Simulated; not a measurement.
# BeSe+ (quartet): wave-function methods side by side at distance Se1–Be2 = 2.097 Å, cc-pVDZ, part 2 of 2

Gaussian basis; cc-pVDZ, core rule «outside noble gas», up to 15 orbitals frozen.

**9. CASSCF and MRCISD+Q, 5 electrons in 5 orbitals**

The input, in.yaml:

```yaml
crystal:
  periodic: [false, false, false]
  atoms:
    - {symbol: Se, position_ang: [0.000000, 0.000000, 0.000000]}
    - {symbol: Be, position_ang: [0.000000, 0.000000, 2.097000]}
basis:
  gaussian: {orbitals: cc-pVDZ}
total_charge: 1
magnetization: {spin_polarized: false, initial_magnetization: 3}
correlation: {method: fic_mrcisd_q, electrons: outside_noble_gas, active_space: {window: {electrons: 5, orbitals: 5}}}
```

The run is started by

```sh
$ dft run in.yaml --threads 1 --pin off --events-out ev --progress --plain --max-ram 2393MiB
```

Log:

```text
Functional definition: HF
  name "HF"
  cite "Fock, Z. Phys. 61, 126 (1930) doi:10.1007/BF01340294"
  parent pbe
  exchange = exact_x
  correlation = 0
458 factors; integrals over basis functions are off by at most 7.6e-4 eV
mean field evaluation 1: about -65690.8948 eV, gradient 7.0e0 eV
mean field evaluation 2: about -65690.9272 eV, gradient 7.1e0 eV
mean field evaluation 4: about -65691.6602 eV, gradient 9.4e-1 eV
mean field evaluation 8: about -65691.6783 eV, gradient 2.2e-1 eV
mean field -65691.67863954 eV, -2414.1246625842 hartree, gradient 2.6e-6 eV, S^2 3.750000; 0 other end points of the search recorded, 0 dependent functions left out
reference -65691.67863954 eV, -2414.1246625842 hartree; 20, 17 occupied and 21, 24 virtual orbitals, 458 factors
state -65691.92628537 eV, -2414.1337634005 hartree
contracted CI cycle   1: correlation 0.00000000 eV, 0.0000000000 hartree, residual 1.10e1 eV
contracted CI cycle   2: correlation -2.39570996 eV, -0.0880407173 hartree, residual 2.04e0 eV
contracted CI cycle   3: correlation -2.49310595 eV, -0.0916199539 hartree, residual 5.34e-1 eV
contracted CI cycle   4: correlation -2.50099025 eV, -0.0919096966 hartree, residual 1.88e-1 eV
contracted CI cycle   5: correlation -2.50208090 eV, -0.0919497773 hartree, residual 7.19e-2 eV
contracted CI cycle   6: correlation -2.50222411 eV, -0.0919550400 hartree, residual 2.60e-2 eV
contracted CI cycle   7: correlation -2.50224178 eV, -0.0919556893 hartree, residual 8.03e-3 eV
contracted CI cycle   8: correlation -2.50224346 eV, -0.0919557509 hartree, residual 2.50e-3 eV
contracted CI cycle   9: correlation -2.50224361 eV, -0.0919557566 hartree, residual 9.01e-4 eV
state -65691.92628537 eV, -2414.1337634005 hartree; corrected -65694.57631063 eV, -2414.2311500325 hartree
state -65691.92438650 eV, -2414.1336936184 hartree
contracted CI cycle   1: correlation 0.00000000 eV, 0.0000000000 hartree, residual 1.09e1 eV
contracted CI cycle   2: correlation -2.33919543 eV, -0.0859638465 hartree, residual 2.22e0 eV
contracted CI cycle   3: correlation -2.45687884 eV, -0.0902886321 hartree, residual 6.35e-1 eV
contracted CI cycle   4: correlation -2.46817040 eV, -0.0907035891 hartree, residual 2.30e-1 eV
contracted CI cycle   5: correlation -2.46989002 eV, -0.0907667839 hartree, residual 9.48e-2 eV
contracted CI cycle   6: correlation -2.47015005 eV, -0.0907763399 hartree, residual 3.78e-2 eV
contracted CI cycle   7: correlation -2.47018930 eV, -0.0907777826 hartree, residual 1.41e-2 eV
contracted CI cycle   8: correlation -2.47019396 eV, -0.0907779538 hartree, residual 4.23e-3 eV
contracted CI cycle   9: correlation -2.47019439 eV, -0.0907779694 hartree, residual 1.47e-3 eV
contracted CI cycle  10: correlation -2.47019444 eV, -0.0907779713 hartree, residual 5.40e-4 eV
state -65691.92438650 eV, -2414.1336936184 hartree; corrected -65694.54130400 eV, -2414.2298635624 hartree
state -65691.92628537 eV, -2414.1337634005 hartree; corrected -65694.57631063 eV, -2414.2311500325 hartree
the orbitals are reached from a further start. From the first start the search ends at -65691.92438480 eV, -2414.1336935559 hartree
Total energy: -65694.57631063 eV, -2414.2311500325 hartree
```

Wall time 2.2 s (1 thread of AMD EPYC 7B13, shared host).

From the report: 11 determinants; active occupations 1.98, 1.00, 1.00, 1.00, 0.02.

**10. CASSCF and NEVPT2, 5 electrons in 5 orbitals**

Edit in.yaml of step 9 so:

```diff
@@ -9,2 +9,2 @@
 magnetization: {spin_polarized: false, initial_magnetization: 3}
-correlation: {method: fic_mrcisd_q, electrons: outside_noble_gas, active_space: {window: {electrons: 5, orbitals: 5}}}
+correlation: {method: sc_nevpt2, electrons: outside_noble_gas, active_space: {window: {electrons: 5, orbitals: 5}}}
```

The command is unchanged.

Log:

```text
Functional definition: HF
  name "HF"
  cite "Fock, Z. Phys. 61, 126 (1930) doi:10.1007/BF01340294"
  parent pbe
  exchange = exact_x
  correlation = 0
458 factors; integrals over basis functions are off by at most 7.6e-4 eV
mean field evaluation 1: about -65690.8948 eV, gradient 7.0e0 eV
mean field evaluation 2: about -65690.9272 eV, gradient 7.1e0 eV
mean field evaluation 4: about -65691.6602 eV, gradient 9.4e-1 eV
mean field evaluation 8: about -65691.6783 eV, gradient 2.2e-1 eV
mean field -65691.67863954 eV, -2414.1246625842 hartree, gradient 2.6e-6 eV, S^2 3.750000; 0 other end points of the search recorded, 0 dependent functions left out
reference -65691.67863954 eV, -2414.1246625842 hartree; 20, 17 occupied and 21, 24 virtual orbitals, 458 factors
state -65691.92628537 eV, -2414.1337634005 hartree
state -65691.92628537 eV, -2414.1337634005 hartree; corrected -65693.99642706 eV, -2414.2098397044 hartree
state -65691.92438650 eV, -2414.1336936184 hartree
state -65691.92438650 eV, -2414.1336936184 hartree; corrected -65693.93105581 eV, -2414.2074373551 hartree
state -65691.92628537 eV, -2414.1337634005 hartree; corrected -65693.99642706 eV, -2414.2098397044 hartree
the orbitals are reached from a further start. From the first start the search ends at -65691.92438480 eV, -2414.1336935559 hartree
Total energy: -65693.99642706 eV, -2414.2098397044 hartree
```

Run time: 1.7 s. Hardware: 1 thread of AMD EPYC 7B13, shared host.

From the report: 11 determinants; active occupations 1.98, 1.00, 1.00, 1.00, 0.02.

**11. Full CI**

Edit in.yaml of step 10 so:

```diff
@@ -9,2 +9,2 @@
 magnetization: {spin_polarized: false, initial_magnetization: 3}
-correlation: {method: sc_nevpt2, electrons: outside_noble_gas, active_space: {window: {electrons: 5, orbitals: 5}}}
+correlation: {method: fci, electrons: outside_noble_gas}
```

The command is unchanged.

Log:

```text
Functional definition: HF
  name "HF"
  cite "Fock, Z. Phys. 61, 126 (1930) doi:10.1007/BF01340294"
  parent pbe
  exchange = exact_x
  correlation = 0
768 factors; integrals over basis functions are off by at most 1.3e-7 eV
mean field evaluation 1: about -65690.8913 eV, gradient 7.0e0 eV
mean field evaluation 2: about -65690.9266 eV, gradient 7.1e0 eV
mean field evaluation 4: about -65691.6578 eV, gradient 9.3e-1 eV
mean field evaluation 8: about -65691.6784 eV, gradient 2.2e-1 eV
mean field -65691.67868355 eV, -2414.1246642015 hartree, gradient 6.7e-7 eV, S^2 3.750000; 0 other end points of the search recorded, 0 dependent functions left out
mean field evaluation 16: about -65690.8515 eV, gradient 7.2e0 eV
15 core orbitals not correlated: weight in the atoms' cores, before any rotation towards them, 1.000 or more for the frozen orbitals, at most 0.000 for the correlated occupied ones
reference -65691.67868355 eV, -2414.1246642015 hartree; 5, 2 occupied and 21, 24 virtual orbitals, 768 factors
state -65694.57433217 eV, -2414.2310773255 hartree
Total energy: -65694.57433217 eV, -2414.2310773255 hartree
```

It took 1.8 min on 1 thread of AMD EPYC 7B13, shared host; peak memory 0.76 GiB.

From the report: 5,352,180 determinants, symmetry A2.

**12. Natural occupations**

Natural occupations of the FCI state about the gap (report; correlated orbitals 1 to 10): 1.964, 1.940, 0.994, 0.994, 0.987, 0.025, 0.019, 0.019, 0.010, 0.010. The count of effectively unpaired electrons, Σ n²(2 − n)², is 3.03; a single determinant of this spin has 3.

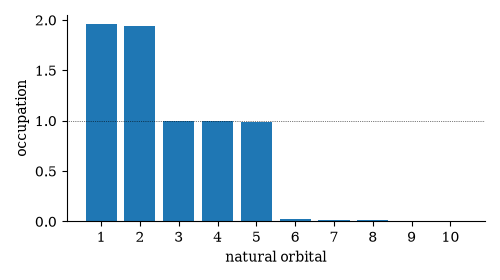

Natural occupations of the FCI state.

**13. Misses and costs**

The yardstick is full CI for this spin, exact in this basis with these frozen cores. Rows without a time are mean-field rows or come out of runs for another level: lower rungs of the coupled-cluster runs, CASSCF and MRCISD of the multireference runs, or the Hartree-Fock search. The times of RCCSD(T), UCCSD(T) include forces.

Differences are taken before rounding.

| method | energy from the lowest ROHF (kJ/mol) | from FCI (kJ/mol) | time |
| --- | --- | --- | --- |
| ROHF | 0.0 | +279.4 |  |
| UHF | -12.6 | +266.8 |  |
| RMP2 | -222.2 | +57.2 |  |
| UMP2 | -221.2 | +58.2 |  |
| CISD | -264.6 | +14.8 | 1.2 s |
| RCCSD | -271.8 | +7.6 |  |
| UCCSD | -272.9 | +6.5 |  |
| RCCSD(T) | -277.5 | +1.8 | 1.8 s |
| UCCSD(T) | -278.4 | +1.0 | 1.9 s |
| BCCD(T) | -277.6 | +1.8 | 1.4 s |
| RCCSDT | -279.0 | +0.4 |  |
| UCCSDT | -279.8 | -0.4 |  |
| RCCSDT(Q) | -279.3 | 0.0 | 4.3 s |
| UCCSDT(Q) | -280.2 | -0.8 | 3.9 s |
| CASSCF pair | -23.9 | +255.5 |  |
| NEVPT2 pair | -223.6 | +55.8 | 1.7 s |
| MRCISD pair | -265.3 | +14.1 |  |
| MRCISD+Q pair | -279.6 | -0.2 | 2.2 s |
| FCI | -279.4 | 0 | 1.8 min |

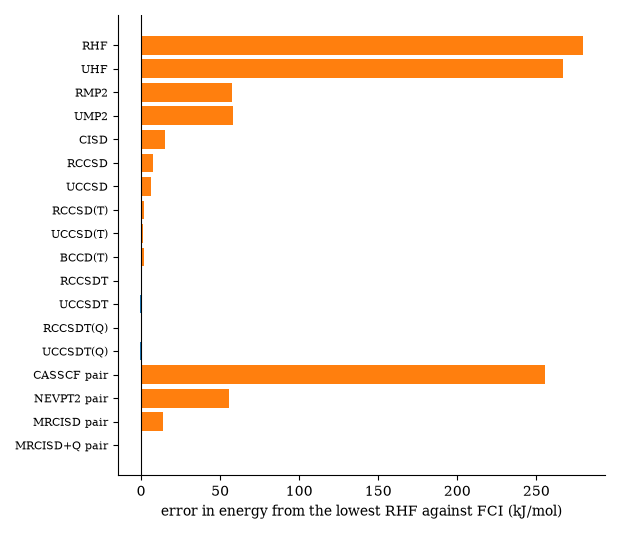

Deviations from FCI, method by method.

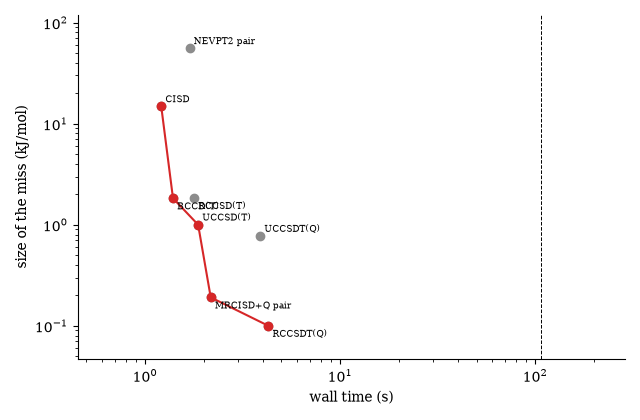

Miss against cost. Red marks the levels that no quicker level drawn beats (of those quicker than the yardstick), and the dashed line is the time of FCI. Misses under 0.1 kJ/mol are drawn at that value. Times are from a shared host.

**14. Summary of results**

This closing draws on all 2 parts.

```
                         quantity                                                                             value
          FCI from the ROHF energy                                                                        -2.8957 eV
                    RMP2 from FCI                                                                      +57.2 kJ/mol
                    UMP2 from FCI                                                                      +58.2 kJ/mol
                   RCCSD from FCI                                                                       +7.6 kJ/mol
                RCCSD(T) from FCI                                                                       +1.8 kJ/mol
                UCCSD(T) from FCI                                                                       +1.0 kJ/mol
               RCCSDT(Q) from FCI                                                                        0.0 kJ/mol
               UCCSDT(Q) from FCI                                                                       -0.8 kJ/mol
             NEVPT2 pair from FCI                                                                      +55.8 kJ/mol
           MRCISD+Q pair from FCI                                                                       -0.2 kJ/mol
levels within 1 kcal/mol (43 meV)  RCCSD(T), UCCSD(T), BCCD(T), RCCSDT, UCCSDT, RCCSDT(Q), UCCSDT(Q), MRCISD+Q pair
                    T1 diagnostic                                                                             0.020
   effectively unpaired electrons                                                                              3.03
```

In words: RCCSD(T) lands +1.8 kJ/mol from the yardstick (0.7 % of the correlation energy). UCCSDT, UCCSDT(Q) fall below full CI: unrestricted runs freeze a spin-polarised core, another one than full CI's, and coupled cluster isn't variational. One determinant dominates. Of the multireference levels listed MRCISD+Q pair comes nearest in total energy (-0.2 kJ/mol), which doesn't show that its space is the better one. These misses are within one basis, not against nature; the frozen cores of restricted and unrestricted runs differ, which can shift their rows.

Levels on UHF freeze UHF's core orbitals, full CI those of ROHF, so the U rows can settle a little off it for that reason alone.

With open shells the CI space here admits some higher excitations, so it is larger than plain CISD.

RCCSDT(Q) reaches 0.0 kJ/mol from the reference in 4.3 s, where FCI took 1.8 min; the quickest level in the cost chart, CISD, takes 1.2 s and misses by 14.8 kJ/mol.
